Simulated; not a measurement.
**Run report: Sr3CaPb9, geometry relaxation (part 1 of 2)**

System: Sr3CaPb9 (slab, 13 atoms in the cell).
Method: DFT PBEsol, scalar-relativistic, plane waves, PAW, no spin polarisation.

The structure derives from a Materials Project entry. The input holds or restrains some coordinates. Forces given for the steps count only the free coordinates. It belongs to a series of runs on one base structure; here: end point A relaxed.

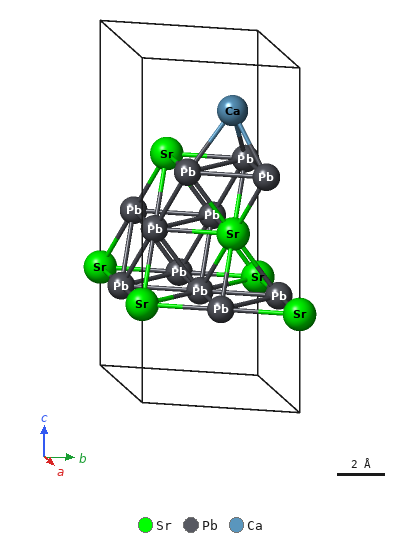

*The structure as given in the input (ball-and-stick view of the cell of the calculation, with the vacuum cut short, seen slightly off an axis). An atom can appear more than once, as a periodic image.*

**Summary**

```tsv
quantity	value
outcome	converged under the restraints of the input
electrons treated	166
free energy	−118067.0362 eV
Fermi energy	3.914 eV
final volume	771.34 Å³
largest force (length of the vector) at the end, held atoms and coordinates included	0.092 eV/Å
hardware	4 threads of Intel Xeon (Sapphire Rapids), 16 GiB of memory available, shared host
wall time	34 s (CPU time 2.2 min)
peak memory	1.8 GiB
```

**Remarks**

Spin–orbit coupling is left out, which matters for Pb.

**Input**
```yaml
crystal:
  lattice:
    - [7.077888, 0.0, 0.0]
    - [3.538944, 6.12963, 0.0]
    - [0.0, 0.0, 17.779071]
  atoms:
    - { symbol: Sr, position: [0.0, 0.0, 0.0562459] }
    - { symbol: Pb, position: [0.0, 0.5, 0.0562459] }
    - { symbol: Pb, position: [0.5, 0.0, 0.0562459] }
    - { symbol: Pb, position: [0.5, 0.5, 0.0562459] }
    - { symbol: Sr, position: [0.6666667, 0.6666667, 0.2187705] }
    - { symbol: Pb, position: [0.6666667, 0.1666667, 0.2187705] }
    - { symbol: Pb, position: [0.1666667, 0.6666667, 0.2187705] }
    - { symbol: Pb, position: [0.1666667, 0.1666667, 0.2187705] }
    - { symbol: Sr, position: [0.3333333, 0.3333333, 0.381295] }
    - { symbol: Pb, position: [0.3333333, 0.8333333, 0.381295] }
    - { symbol: Pb, position: [0.8333333, 0.3333333, 0.381295] }
    - { symbol: Pb, position: [0.8333333, 0.8333333, 0.381295] }
    - { symbol: Ca, position: [0.6714187, 0.6615877, 0.5292217] }
basis:
  ecutwfc: 420.0
kpoints:
  mp_grid: { grid: [3, 3, 1] }
hamiltonian:
  xc: pbesol
scf:
  occupations: { method: fermi_dirac, width: 0.1 }
  lower_state_search: "off"
relax:
  f_tol: 0.03
  max_steps: 60
  adjacent_minimum: "off"
  constraints: [{ sites: [0, 1, 2, 3] }]
```

Run as:
```bash
dft run input.yaml --threads 4 --pin off --max-ram 10240MiB --backend cpu --events-out ev --progress --plain --runs-dir out
```

**Output**
```
Engine: dft, x86_64-unknown-linux-gnu
Pseudopotentials: kind: paw
Pseudopotential: Sr, paw, valence charge 10, recommended cutoff 420 eV (normal), Sr.paw
Pseudopotential: Pb, paw, valence charge 14, recommended cutoff 420 eV (normal), Pb.paw
Pseudopotential: Ca, paw, valence charge 10, recommended cutoff 420 eV (normal), Ca.paw
Functional definition: PBEsol
  exchange = pbesol_x
  correlation = pbesol_c
Crystal: 13 atoms, lattice volume = 771.342 Å³
Basis set: ecut = 420 eV, 15053 PW (Γ), exchange–correlation on 96×96×240 points (8 copies of the dense FFT grid, shifted against one another)
Bands: 100, of which v1, the nominal top of the filled ones, is band 83 counted from 1 (82 counted from 0)
Symmetry: 1 space group operations
Space group: P1 (ITA 1), of the structure as read, at distance tolerance 9.2e-5 Å
k-points: 5 of 9 (time reversal used)
Non-local potential: Sr, projectors of the file, l = 0: 3, l = 1: 2, l = 2: 2
Non-local potential: Pb, projectors of the file, l = 0: 2, l = 1: 2, l = 2: 2, l = 3: 2
Non-local potential: Ca, projectors of the file, l = 0: 3, l = 1: 2, l = 2: 2
PAW form: soft (Blöchl's): semilocal exchange-correlation on the pseudo side does not see the compensation charge
PAW frozen core: Sr, regenerated for the run's functional, and the local potential with it (the file was generated under x = pbe(κ = 0.804, μ = 0.2195149727645171), c = pbe(β = 0.06672455060314922))
PAW frozen core: Pb, regenerated for the run's functional, and the local potential with it (the file was generated under x = pbe(κ = 0.804, μ = 0.2195149727645171), c = pbe(β = 0.06672455060314922))
PAW frozen core: Ca, regenerated for the run's functional, and the local potential with it (the file was generated under x = pbe(κ = 0.804, μ = 0.2195149727645171), c = pbe(β = 0.06672455060314922))
PAW one-centre angular grid: Sr, 110 points (default); XC on 64 Gauss nodes
PAW one-centre angular grid: Pb, 590 points (default); XC on 64 Gauss nodes
PAW one-centre angular grid: Ca, 110 points (default); XC on 64 Gauss nodes
Initial density: superposition of atomic densities (neutral atoms: chi_scale 0, normalization atom), corrected by the library's trained network
Initial wavefunctions: pseudopotential atomic-orbital guess
Functional: x = pbesol(κ = 0.804, μ = 0.12345679012345678), c = pbesol(β = 0.046)
SCF iter   1: F=—  HF=-118066.951736 eV  |F-HF|=—  |Δ(HF+E_count)|=         —  Δρ=3.87e-3  dr2=4.14e0  ethr=1.77e-3  ⟨swp⟩=12.0  Hψ=2539  notcnv=0
preconditioner: auto → LDOS  [metal: Δε(μ)=0.040 eV  Ē_g=14.803 eV  σ=0.100 eV  W_gap=0.10  n_scr=136 (ndim 8)  ℏωp=16.5 eV  f_vac=0.394  D(μ)=8.12/eV (n_scr^D=36)  β→1.0]
SCF iter   2: F=—  HF=-118066.731221 eV  |F-HF|=—  |Δ(HF+E_count)|=   2.21e-1  Δρ=1.73e-3  dr2=4.55e-2  ethr=1.77e-3  ⟨swp⟩=3.2  Hψ=691  notcnv=0
SCF iter   3: F=—  HF=-118066.728928 eV  |F-HF|=—  |Δ(HF+E_count)|=   2.29e-3  Δρ=1.19e-3  dr2=2.83e-2  ethr=2.74e-5  ⟨swp⟩=2.0  Hψ=980  notcnv=0
SCF iter   4: F=—  HF=-118066.724219 eV  |F-HF|=—  |Δ(HF+E_count)|=   4.71e-3  Δρ=2.25e-4  dr2=1.01e-3  ethr=1.71e-5  ⟨swp⟩=2.0  Hψ=843  notcnv=0
SCF iter   5: F=—  HF=-118066.724319 eV  |F-HF|=—  |Δ(HF+E_count)|=   9.94e-5  Δρ=7.75e-5  dr2=9.17e-5  ethr=6.07e-7  ⟨swp⟩=2.0  Hψ=903  notcnv=0
SCF iter   6: F=-118066.724300 eV  HF=-118066.724310 eV  |F-HF|=1.03e-5  |Δ(HF+E_count)|=   8.69e-6  Δρ=3.25e-5  dr2=1.66e-5  ethr=1.36e-8  ⟨swp⟩=5.6  Hψ=2172  notcnv=0
SCF 1 converged in 6 iterations: F = -118066.724300 eV  dr2 = 1.66e-5
  greatest PAW one-centre occupation: 0.996 electrons in one spin orbital (limit 2), on the Ca atom at site 12 (counted from 0), in its partial waves of l = 0
relax step   1: F+E_penalty+E_count = -118066.72429984 eV  Δ(F+E_penalty+E_count) = +0.000e0 eV  max|allowed force component| = 7.116e-1 eV/Å  Δτ_max = 0.0000 Å  (6 SCF iters, dr2 threshold 2.25e-5 eV, accepted)
Initial density: handed on by an earlier stage of this run
Initial wavefunctions: those handed on with the density
iter 1 solved again at ethr=2.23e-5 eV; its pass at ethr=3.10e-3 eV (dr2=3.70e-2 eV) is discarded
SCF iter   1: F=—  HF=-118066.867071 eV  |F-HF|=—  |Δ(HF+E_count)|=         —  Δρ=1.96e-3  dr2=3.83e-2  ethr=2.23e-5  ⟨swp⟩=2.0  Hψ=2032  notcnv=0
preconditioner: auto → LDOS  [metal: Δε(μ)=0.087 eV  Ē_g=14.747 eV  σ=0.100 eV  W_gap=0.21  n_scr=136 (ndim 8)  ℏωp=16.5 eV  f_vac=0.401  D(μ)=8.17/eV (n_scr^D=36)  β→1.0]
SCF iter   2: F=—  HF=-118066.863376 eV  |F-HF|=—  |Δ(HF+E_count)|=   3.69e-3  Δρ=7.25e-4  dr2=8.15e-3  ethr=2.23e-5  ⟨swp⟩=2.0  Hψ=997  notcnv=0
SCF iter   3: F=—  HF=-118066.862777 eV  |F-HF|=—  |Δ(HF+E_count)|=   6.00e-4  Δρ=2.93e-4  dr2=1.25e-3  ethr=4.91e-6  ⟨swp⟩=2.0  Hψ=974  notcnv=0
SCF iter   4: F=—  HF=-118066.862574 eV  |F-HF|=—  |Δ(HF+E_count)|=   2.03e-4  Δρ=6.23e-5  dr2=1.08e-4  ethr=7.54e-7  ⟨swp⟩=2.0  Hψ=897  notcnv=0
SCF iter   5: F=-118066.862622 eV  HF=-118066.862622 eV  |F-HF|=3.20e-7  |Δ(HF+E_count)|=   4.83e-5  Δρ=3.51e-5  dr2=2.71e-5  ethr=1.91e-8  ⟨swp⟩=3.6  Hψ=1945  notcnv=0
SCF 2 converged in 5 iterations: F = -118066.862622 eV  dr2 = 2.71e-5
relax step   2: F+E_penalty+E_count = -118066.86262186 eV  Δ(F+E_penalty+E_count) = -1.383e-1 eV  max|allowed force component| = 4.380e-1 eV/Å  Δτ_max = 0.1918 Å  (5 SCF iters, dr2 threshold 3.17e-5 eV, accepted)
SCF iter   1: F=—  HF=-118067.000632 eV  |F-HF|=—  |Δ(HF+E_count)|=         —  Δρ=2.62e-3  dr2=6.28e-2  ethr=3.81e-4  ⟨swp⟩=8.0  Hψ=1748  notcnv=0
preconditioner: auto → LDOS  [metal: Δε(μ)=0.119 eV  Ē_g=14.820 eV  σ=0.100 eV  W_gap=0.28  n_scr=136 (ndim 8)  ℏωp=16.5 eV  f_vac=0.405  D(μ)=8.24/eV (n_scr^D=36)  β→1.0]
SCF iter   2: F=—  HF=-118066.995564 eV  |F-HF|=—  |Δ(HF+E_count)|=   5.07e-3  Δρ=6.27e-4  dr2=4.94e-3  ethr=3.78e-5  ⟨swp⟩=2.0  Hψ=1067  notcnv=0
SCF iter   3: F=—  HF=-118066.995876 eV  |F-HF|=—  |Δ(HF+E_count)|=   3.12e-4  Δρ=3.05e-4  dr2=1.41e-3  ethr=2.98e-6  ⟨swp⟩=2.0  Hψ=970  notcnv=0
SCF iter   4: F=—  HF=-118066.995721 eV  |F-HF|=—  |Δ(HF+E_count)|=   1.55e-4  Δρ=1.06e-4  dr2=2.12e-4  ethr=8.48e-7  ⟨swp⟩=2.0  Hψ=911  notcnv=0
SCF iter   5: F=—  HF=-118066.995728 eV  |F-HF|=—  |Δ(HF+E_count)|=   6.50e-6  Δρ=5.03e-5  dr2=4.12e-5  ethr=1.28e-7  ⟨swp⟩=2.0  Hψ=911  notcnv=0
SCF iter   6: F=-118066.995729 eV  HF=-118066.995731 eV  |F-HF|=1.87e-6  |Δ(HF+E_count)|=   2.72e-6  Δρ=1.39e-5  dr2=5.53e-6  ethr=7.22e-9  ⟨swp⟩=5.6  Hψ=1863  notcnv=0
SCF 3 converged in 6 iterations: F = -118066.995729 eV  dr2 = 5.53e-6
relax step   3: F+E_penalty+E_count = -118066.99572863 eV  Δ(F+E_penalty+E_count) = -1.331e-1 eV  max|allowed force component| = 1.951e-1 eV/Å  Δτ_max = 0.1948 Å  (6 SCF iters, dr2 threshold 1.20e-5 eV, accepted)
SCF iter   1: F=—  HF=-118067.019902 eV  |F-HF|=—  |Δ(HF+E_count)|=         —  Δρ=2.85e-3  dr2=1.66e-1  ethr=4.25e-4  ⟨swp⟩=6.6  Hψ=1753  notcnv=0
preconditioner: auto → LDOS  [metal: Δε(μ)=0.138 eV  Ē_g=14.911 eV  σ=0.100 eV  W_gap=0.31  n_scr=136 (ndim 8)  ℏωp=16.5 eV  f_vac=0.411  D(μ)=8.12/eV (n_scr^D=36)  β→1.0]
SCF iter   2: F=—  HF=-118067.008882 eV  |F-HF|=—  |Δ(HF+E_count)|=   1.10e-2  Δρ=6.51e-4  dr2=1.01e-2  ethr=9.99e-5  ⟨swp⟩=2.0  Hψ=1066  notcnv=0
SCF iter   3: F=—  HF=-118067.008118 eV  |F-HF|=—  |Δ(HF+E_count)|=   7.64e-4  Δρ=3.20e-4  dr2=1.39e-3  ethr=6.07e-6  ⟨swp⟩=2.0  Hψ=973  notcnv=0
SCF iter   4: F=—  HF=-118067.008452 eV  |F-HF|=—  |Δ(HF+E_count)|=   3.34e-4  Δρ=2.00e-4  dr2=7.01e-4  ethr=8.37e-7  ⟨swp⟩=2.0  Hψ=931  notcnv=0
SCF iter   5: F=—  HF=-118067.008358 eV  |F-HF|=—  |Δ(HF+E_count)|=   9.36e-5  Δρ=8.52e-5  dr2=1.44e-4  ethr=4.22e-7  ⟨swp⟩=2.0  Hψ=891  notcnv=0
SCF iter   6: F=—  HF=-118067.008346 eV  |F-HF|=—  |Δ(HF+E_count)|=   1.20e-5  Δρ=2.50e-5  dr2=1.44e-5  ethr=8.70e-8  ⟨swp⟩=2.0  Hψ=927  notcnv=0
SCF iter   7: F=-118067.008345 eV  HF=-118067.008346 eV  |F-HF|=2.21e-7  |Δ(HF+E_count)|=   6.27e-7  Δρ=6.34e-6  dr2=1.12e-6  ethr=4.55e-9  ⟨swp⟩=5.0  Hψ=1851  notcnv=0
SCF 4 converged in 7 iterations: F = -118067.008345 eV  dr2 = 1.12e-6
relax step   4: F+E_penalty+E_count = -118067.00834535 eV  Δ(F+E_penalty+E_count) = -1.262e-2 eV  max|allowed force component| = 3.786e-1 eV/Å  Δτ_max = 0.1937 Å  (7 SCF iters, dr2 threshold 7.55e-6 eV, accepted)
SCF iter   1: F=—  HF=-118067.038101 eV  |F-HF|=—  |Δ(HF+E_count)|=         —  Δρ=9.70e-4  dr2=1.23e-2  ethr=1.17e-4  ⟨swp⟩=4.6  Hψ=1318  notcnv=0
preconditioner: auto → LDOS  [metal: Δε(μ)=0.117 eV  Ē_g=14.842 eV  σ=0.100 eV  W_gap=0.27  n_scr=136 (ndim 8)  ℏωp=16.5 eV  f_vac=0.411  D(μ)=8.11/eV (n_scr^D=36)  β→1.0]
SCF iter   2: F=—  HF=-118067.036890 eV  |F-HF|=—  |Δ(HF+E_count)|=   1.21e-3  Δρ=4.14e-4  dr2=5.20e-3  ethr=7.40e-6  ⟨swp⟩=2.0  Hψ=985  notcnv=0
SCF iter   3: F=—  HF=-118067.036422 eV  |F-HF|=—  |Δ(HF+E_count)|=   4.67e-4  Δρ=1.94e-4  dr2=1.10e-3  ethr=3.13e-6  ⟨swp⟩=2.0  Hψ=897  notcnv=0
SCF iter   4: F=—  HF=-118067.036217 eV  |F-HF|=—  |Δ(HF+E_count)|=   2.05e-4  Δρ=5.04e-5  dr2=5.46e-5  ethr=6.62e-7  ⟨swp⟩=2.0  Hψ=896  notcnv=0
SCF iter   5: F=-118067.036211 eV  HF=-118067.036213 eV  |F-HF|=2.02e-6  |Δ(HF+E_count)|=   4.26e-6  Δρ=2.06e-5  dr2=3.97e-6  ethr=1.71e-8  ⟨swp⟩=5.0  Hψ=1835  notcnv=0
SCF 5 converged in 5 iterations: F = -118067.036211 eV  dr2 = 3.97e-6
relax step   5: F+E_penalty+E_count = -118067.03621083 eV  Δ(F+E_penalty+E_count) = -2.787e-2 eV  max|allowed force component| = 2.283e-2 eV/Å  Δτ_max = 0.0529 Å  (5 SCF iters, dr2 threshold 2.84e-5 eV, accepted)
iter 1 solved again at ethr=2.39e-9 eV; its pass at ethr=3.10e-3 eV (dr2=3.98e-6 eV) is discarded
SCF iter   1: F=—  HF=-118067.036206 eV  |F-HF|=—  |Δ(HF+E_count)|=         —  Δρ=2.06e-5  dr2=3.97e-6  ethr=2.39e-9  ⟨swp⟩=2.0  Hψ=1201  notcnv=0
preconditioner: auto → LDOS  [metal: Δε(μ)=0.117 eV  Ē_g=14.851 eV  σ=0.100 eV  W_gap=0.27  n_scr=136 (ndim 8)  ℏωp=16.5 eV  f_vac=0.411  D(μ)=8.11/eV (n_scr^D=36)  β→1.0]
SCF iter   2: F=—  HF=-118067.036213 eV  |F-HF|=—  |Δ(HF+E_count)|=   7.72e-6  Δρ=1.57e-5  dr2=3.07e-6  ethr=2.39e-9  ⟨swp⟩=2.2  Hψ=933  notcnv=0
SCF iter   3: F=—  HF=-118067.036212 eV  |F-HF|=—  |Δ(HF+E_count)|=   9.09e-7  Δρ=3.41e-6  dr2=1.77e-7  ethr=1.85e-9  ⟨swp⟩=2.0  Hψ=916  notcnv=0
SCF iter   4: F=-118067.036213 eV  HF=-118067.036213 eV  |F-HF|=1.85e-8  |Δ(HF+E_count)|=   3.65e-8  Δρ=1.39e-6  dr2=2.49e-8  ethr=6.02e-11  ⟨swp⟩=5.6  Hψ=1793  notcnv=0
SCF 6 converged in 4 iterations: F = -118067.036213 eV  dr2 = 2.49e-8
relax step   6: F+E_penalty+E_count = -118067.03621251 eV  Δ(F+E_penalty+E_count) = -1.680e-6 eV  max|allowed force component| = 2.284e-2 eV/Å  Δτ_max = 0.0000 Å  (4 SCF iters, accepted)
```

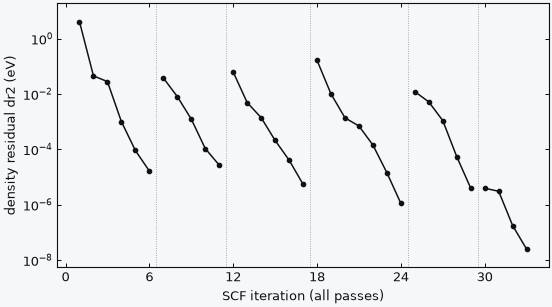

*Convergence of the self-consistent field: density residual dr2 against the SCF iteration. The dotted lines part the SCF passes of the relaxation: geometry steps, rejected trials and re-solves on a re-selected basis.*

The 6 passes take 4 to 7 iterations each, 33 in all.
